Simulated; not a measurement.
# Run report: BiTe, single-point calculation

BiTe (Fm-3m, 8 atoms in the cell), computed with DFT PBE, scalar-relativistic, plane waves, PAW, no spin polarisation.

The structure derives from an entry of the Crystallography Open Database. It belongs to a series of runs on one base structure; here: the relaxed cell repeated 4 times.

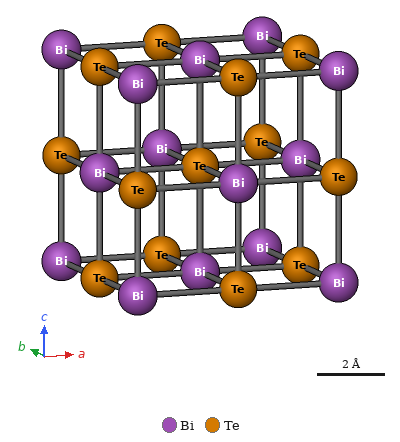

**Figure 1.** The structure (ball-and-stick view of the cell of the calculation, seen slightly off an axis). An atom can appear more than once, as a periodic image.

### The input
```yaml
crystal:
  lattice:
    - [6.5023883234, 0.0, 0.0]
    - [0.0, -6.5023883234, 0.0]
    - [0.0, 0.0, -6.5023883234]
  atoms:
    - { symbol: Bi, position: [0.0, 1.0, 1.0] }
    - { symbol: Bi, position: [0.5, 0.5, 1.0] }
    - { symbol: Bi, position: [0.5, 1.0, 0.5] }
    - { symbol: Bi, position: [0.0, 0.5, 0.5] }
    - { symbol: Te, position: [0.5, 0.0, 0.0] }
    - { symbol: Te, position: [0.0, 0.5, 0.0] }
    - { symbol: Te, position: [0.0, 0.0, 0.5] }
    - { symbol: Te, position: [0.5, 0.5, 0.5] }
basis:
  ecutwfc: 420
kpoints:
  mp_grid: { grid: [6, 6, 6] }
hamiltonian:
  xc: pbe
scf:
  occupations: { method: gaussian, width: 0.15 }
output:
  forces: true
  stress: true
  eigenvalues: true
```

Machine: 2 threads of Arm Neoverse V2, 24 GiB of memory available, shared host.

Launched with:
```bash
dft run input.yaml --threads 2 --pin off --max-ram 5120MiB --backend cpu --events-out ev --progress --plain --runs-dir out
```

### What the program printed
```
Engine: dft, aarch64-unknown-linux-gnu
Pseudopotentials: kind: paw
Pseudopotential: Bi, paw, valence charge 15, recommended cutoff 420 eV (normal), Bi.paw
Pseudopotential: Te, paw, valence charge 16, recommended cutoff 420 eV (normal), Te.paw
Functional definition: PBE
  parameter kappa = 0.804
  parameter beta = 0.06672455060314922
  exchange = pbe_x(kappa = kappa, mu = beta*pi^2/3)
  correlation = pbe_c(beta = beta)
Crystal: 8 atoms, lattice volume = 274.928 Å³
Basis set: ecut = 420 eV, 5449 PW (Γ), exchange–correlation on 90×90×90 points (8 copies of the dense FFT grid, shifted against one another)
Bands: 75, of which v1, the nominal top of the filled ones, is band 62 counted from 1 (61 counted from 0)
Symmetry: 192 space group operations
Space group: Fm-3m (ITA 225), of the structure as read, at distance tolerance 6.5e-5 Å
k-points: 20 of 216
Non-local potential: Bi, projectors of the file, l = 0: 2, l = 1: 2, l = 2: 2, l = 3: 2
Non-local potential: Te, projectors of the file, l = 0: 2, l = 1: 2, l = 2: 2, l = 3: 2
PAW form: soft (Blöchl's): semilocal exchange-correlation on the pseudo side does not see the compensation charge
PAW one-centre angular grid: Bi, 590 points (default); XC on 64 Gauss nodes
PAW one-centre angular grid: Te, 590 points (default); XC on 64 Gauss nodes
Initial density: superposition of atomic densities (neutral atoms: chi_scale 0, normalization atom), corrected by the library's trained network
Initial wavefunctions: pseudopotential atomic-orbital guess
Functional: x = pbe(κ = 0.804, μ = 0.2195149727645171), c = pbe(β = 0.06672455060314922)
SCF iter   1: F=—  HF=-77506.640027 eV  |F-HF|=—  |Δ(HF+E_count)|=         —  Δρ=1.13e-3  dr2=7.13e-3  ethr=1.77e-3  ⟨swp⟩=7.5  Hψ=6046  notcnv=0
preconditioner: auto → LDOS  [metal: Δε(μ)=0.059 eV  Ē_g=8.310 eV  σ=0.150 eV  W_gap=0.22  n_scr=80 (ndim 8)  ℏωp=14.9 eV  f_vac=0.012  D(μ)=5.87/eV (n_scr^D=32)  β→1.0]
SCF iter   2: F=—  HF=-77506.634748 eV  |F-HF|=—  |Δ(HF+E_count)|=   5.28e-3  Δρ=6.63e-4  dr2=7.53e-4  ethr=5.75e-6  ⟨swp⟩=2.6  Hψ=3047  notcnv=0
SCF iter   3: F=—  HF=-77506.634535 eV  |F-HF|=—  |Δ(HF+E_count)|=   2.14e-4  Δρ=2.48e-4  dr2=1.67e-4  ethr=6.07e-7  ⟨swp⟩=2.0  Hψ=2677  notcnv=0
SCF iter   4: F=—  HF=-77506.634465 eV  |F-HF|=—  |Δ(HF+E_count)|=   6.93e-5  Δρ=1.13e-4  dr2=3.26e-5  ethr=1.35e-7  ⟨swp⟩=2.0  Hψ=2168  notcnv=0
SCF iter   5: F=—  HF=-77506.634356 eV  |F-HF|=—  |Δ(HF+E_count)|=   1.09e-4  Δρ=3.39e-5  dr2=3.23e-6  ethr=2.63e-8  ⟨swp⟩=2.0  Hψ=2671  notcnv=0
SCF iter   6: F=-77506.634355 eV  HF=-77506.634355 eV  |F-HF|=8.66e-8  |Δ(HF+E_count)|=   1.53e-6  Δρ=6.83e-6  dr2=9.87e-8  ethr=8.06e-11  ⟨swp⟩=10.5  Hψ=9089  notcnv=0
SCF 1 converged in 6 iterations: F = -77506.634355 eV  dr2 = 9.87e-8
  greatest PAW one-centre occupation: 0.998 electrons in one spin orbital (limit 2), on the Te atom at site 7 (counted from 0), in its partial waves of l = 2
```

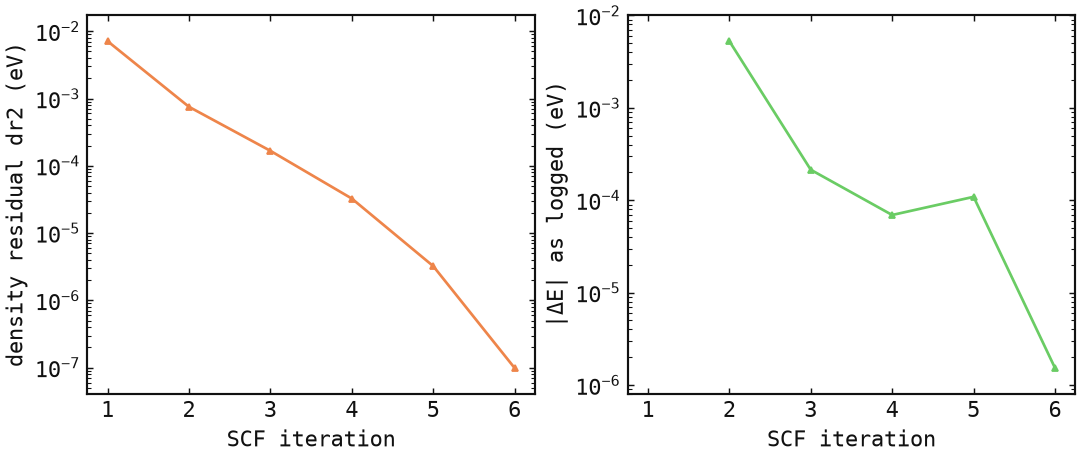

**Figure 2.** Convergence of the self-consistent field: density residual dr2 and size of the energy change against the SCF iteration. The residual falls at every step.

```
SCF converged after 6 iterations
Free energy (F): -77506.634355 eV
Harris-Foulkes:  -77506.634355 eV  (|F-HF|=8.66e-8)
Internal energy: -77506.567510 eV  (E = F + TS)
E sigma→0 (E₀):  -77506.600932 eV
Entropy (-TS):   -0.066845 eV (-8.356 meV/atom)
Fermi energy:    9.568848 eV
--- Per-component energies (eV) ---
  E_band       = -1480.971661
  E_kinetic    = 1925.379339
  E_local      = -11139.838586  (includes V_loc(G=0)·N_el)
  E_nonlocal   = 999.488229
  E_hartree    = 5193.875281
  E_xc         = -1101.291455
  E_vxc        = -991.724269  (∫ρ·V_xc dr)
  E_paw        = -61300.047376  (= ΣΔE_a)
  E_vpaw       = -2661.989920  (= ΣTr[D̂ρ^β])
  E_aug_tail   = -0.002268  (compensation charges beyond the density's cutoff)
  E_ewald      = -12084.130674
  E_smearing   = -0.066845  (= −TS)
  E_closure    = -0.000000  (closes the sum)
  Σ components = -77506.634355   (vs F -77506.634355, Δ=0.00e0)
--- Forces (eV/Å), atoms counted from 1 ---
  atom   1  Bi    -0.00000000     0.00000000    -0.00000000
  atom   2  Bi    -0.00000000     0.00000000    -0.00000000
  atom   3  Bi     0.00000000     0.00000000     0.00000000
  atom   4  Bi     0.00000000     0.00000000     0.00000000
  atom   5  Te     0.00000000     0.00000000     0.00000000
  atom   6  Te     0.00000000    -0.00000000    -0.00000000
  atom   7  Te     0.00000000    -0.00000000    -0.00000000
  atom   8  Te     0.00000000     0.00000000     0.00000000
  max |Σ_I F_I| component: 2.88e-28 eV/Å
--- Stress (GPa, compression-positive) ---
        0.030483       0.000000      -0.000000
        0.000000       0.030483       0.000000
        0.000000       0.000000       0.030483
  P = ⅓ Tr σ = 0.0305 GPa (0.305 kbar)
--- Band table (eV; the first three rows and the last of 20) ---
  k-point 0: bands = ["-27.6579", "-27.6579", "-27.6579", "-27.6576", "-27.6576", "-27.6573", "-27.6573", "-27.6573", "-27.6570", "-27.6570", "-27.6570", "-27.6568", "-27.6568", "-27.6568", "-27.6560", "-27.6560", "-27.6560", "-27.6560", "-27.6560", "-27.6560", "-13.5656", "-13.5656", "-13.5656", "-13.5527", "-13.5527", "-13.5527", "-13.5519", "-13.5519", "-13.5495", "-13.5495", "-13.5495", "-13.5478", "-13.5478", "-13.5478", "-13.5400", "-13.5400", "-13.5400", "-13.5400", "-13.5400", "-13.5400", "-3.8228", "-2.1124", "-2.1124", "-2.1124", "-0.3445", "-0.3445", "-0.3445", "1.4200", "4.0376", "4.0376", "4.0376", "5.6499", "5.6499", "5.6499", "5.6499", "5.6499", "5.6499", "7.0866", "7.0866", "7.0866", "11.7185", "11.7185", "11.7185", "11.8979", "11.8979", "11.8979", "13.1140", "13.1140", "13.1140", "13.1140", "13.1140", "13.1140", "14.3079", "14.3079", "14.3079"]
  k-point 1: bands = ["-27.6578", "-27.6578", "-27.6578", "-27.6576", "-27.6576", "-27.6573", "-27.6573", "-27.6573", "-27.6570", "-27.6569", "-27.6569", "-27.6568", "-27.6567", "-27.6567", "-27.6561", "-27.6561", "-27.6561", "-27.6561", "-27.6560", "-27.6560", "-13.5647", "-13.5647", "-13.5647", "-13.5528", "-13.5525", "-13.5519", "-13.5519", "-13.5517", "-13.5497", "-13.5489", "-13.5489", "-13.5486", "-13.5486", "-13.5480", "-13.5408", "-13.5408", "-13.5406", "-13.5406", "-13.5399", "-13.5399", "-3.7420", "-2.2850", "-2.0351", "-2.0351", "-0.5202", "-0.5202", "-0.2671", "1.2306", "4.1189", "4.1189", "4.4253", "5.4981", "5.4981", "5.7266", "5.7266", "6.0391", "6.0391", "6.9619", "6.9619", "7.4606", "10.7404", "11.7714", "11.7714", "11.9838", "12.1897", "12.1897", "12.2313", "12.2313", "12.9789", "12.9789", "13.2355", "13.2355", "13.6666", "13.8989", "14.3033"]
  k-point 2: bands = ["-27.6578", "-27.6578", "-27.6577", "-27.6576", "-27.6575", "-27.6574", "-27.6573", "-27.6573", "-27.6569", "-27.6568", "-27.6567", "-27.6567", "-27.6566", "-27.6566", "-27.6562", "-27.6562", "-27.6562", "-27.6562", "-27.6560", "-27.6560", "-13.5626", "-13.5626", "-13.5621", "-13.5553", "-13.5519", "-13.5509", "-13.5507", "-13.5507", "-13.5503", "-13.5496", "-13.5496", "-13.5488", "-13.5472", "-13.5472", "-13.5432", "-13.5432", "-13.5424", "-13.5424", "-13.5399", "-13.5399", "-3.5055", "-2.6893", "-1.8151", "-1.8151", "-0.9180", "-0.9180", "-0.0346", "0.7995", "4.3538", "4.3538", "5.1323", "5.1323", "5.4580", "5.9466", "5.9466", "6.6500", "6.6500", "7.0511", "7.0511", "8.0677", "9.4319", "10.5666", "10.5666", "11.9532", "11.9532", "12.0535", "12.2405", "12.6479", "12.6479", "12.8728", "12.8728", "13.2371", "13.6899", "13.6899", "13.9497"]
  k-point 19: bands = ["-27.6575", "-27.6575", "-27.6575", "-27.6575", "-27.6575", "-27.6575", "-27.6575", "-27.6575", "-27.6566", "-27.6566", "-27.6566", "-27.6566", "-27.6563", "-27.6563", "-27.6563", "-27.6563", "-27.6563", "-27.6563", "-27.6563", "-27.6563", "-13.5570", "-13.5570", "-13.5570", "-13.5570", "-13.5570", "-13.5570", "-13.5570", "-13.5570", "-13.5479", "-13.5479", "-13.5479", "-13.5479", "-13.5431", "-13.5431", "-13.5431", "-13.5431", "-13.5431", "-13.5431", "-13.5431", "-13.5431", "-1.9216", "-1.9216", "-1.9216", "-1.9216", "-1.5867", "-1.5867", "-1.5867", "-1.5867", "7.7028", "7.7028", "7.7028", "7.7028", "7.7028", "7.7028", "7.7028", "7.7028", "7.9962", "7.9962", "7.9962", "7.9962", "8.7863", "8.7863", "8.7863", "8.7863", "8.9973", "8.9973", "8.9973", "8.9973", "8.9973", "8.9973", "8.9973", "8.9973", "16.8787", "16.8787", "16.8787"]
```

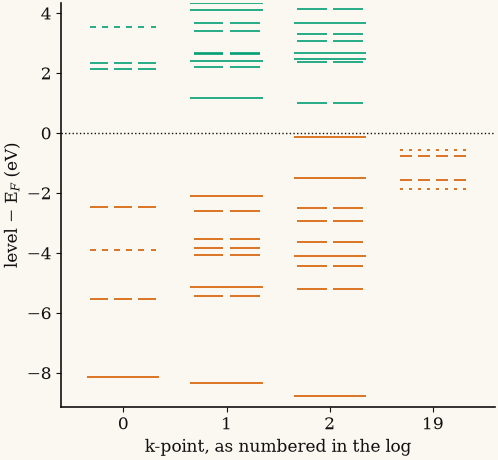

**Figure 3.** Kohn–Sham levels near the Fermi level (dotted) at the few k-points that the log prints; levels within 0.02 eV of each other stand side by side. The system is metallic on the full mesh.

### Summary

```json
{"quantity": "outcome", "value": "converged"}
{"quantity": "space group (tolerance 0.01 Å)", "value": "Fm-3m (225)"}
{"quantity": "electrons treated", "value": "124"}
{"quantity": "free energy", "value": "−77506.6344 eV"}
{"quantity": "Fermi energy", "value": "9.569 eV"}
{"quantity": "gap on the k-point mesh", "value": "none (metallic)"}
{"quantity": "pressure", "value": "0.03 GPa"}
{"quantity": "largest force (length of the vector)", "value": "under 0.001 eV/Å"}
{"quantity": "wall time", "value": "9.6 s (CPU time 19 s)"}
{"quantity": "peak memory", "value": "0.72 GiB"}
```

### Notes

Spin–orbit coupling is left out, which matters for Bi.
